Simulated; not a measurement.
# Spectral function of trilayer CaHCl

Three sheets of CaHCl, cut from the crystal (space group P4/nmm), with relaxed atoms (a = 3.851 Å in the plane). On the left, the states along lines of the zone; on the right, cuts at fixed wave vector, each scaled to its own maximum. Taken from an LDA calculation by the program (a plane-wave cutoff of 420 eV and 8 × 8 × 1 k-points). Zero is the highest filled state on the path.

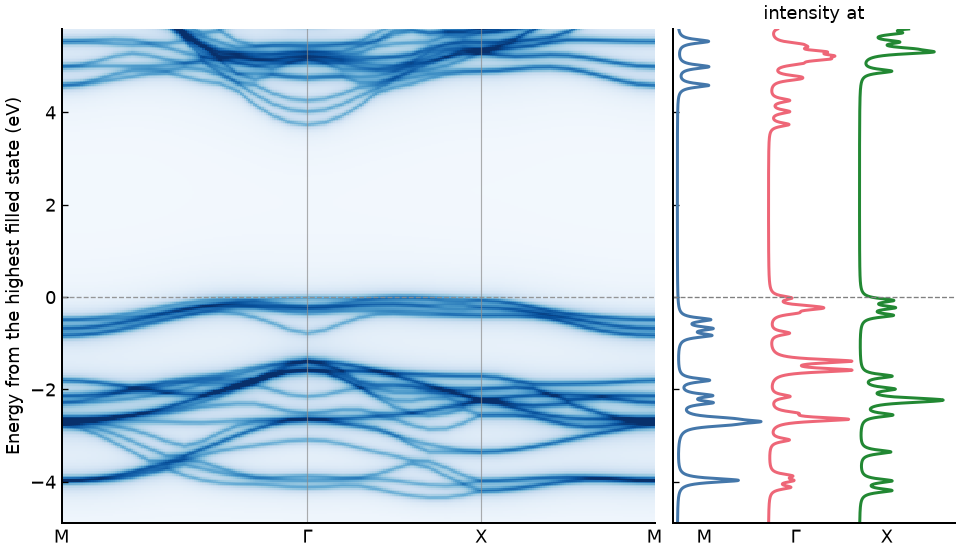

The highest filled state on the path lies between X and Γ, about 50 % of the way from X, the lowest empty one at Γ: an indirect gap of 3.73 eV, with 3.76 eV for the smallest vertical step, at Γ. The two differ so little that spin–orbit coupling, another lattice constant or another functional could make the gap direct. Read downwards, the filled peaks at M begin at −0.49 and −0.68 eV.

For this picture levels are drawn 100 meV wide (full width at half height), and joined by number between the computed points, so a crossing can look like a narrow gap; dark means much weight. Kohn–Sham levels stand in for the energies that photoemission would measure, and matrix elements, which fade or hide some bands in a real spectrum, are left out. Photoemission itself sees only the part below zero. Whether CaHCl takes this crystal structure at room conditions isn't tested here. Gaps from this functional are too small as a rule. Spin–orbit coupling is left out.

Measured cost: 34 s on 4 threads of Intel Xeon Platinum 8488C (Sapphire Rapids), shared host (SCF, states at listed k-points, fields at the nuclei and DOS, LDA, CaHCl, 18 atoms, k-mesh 8×8×1, cutoff 420 eV).
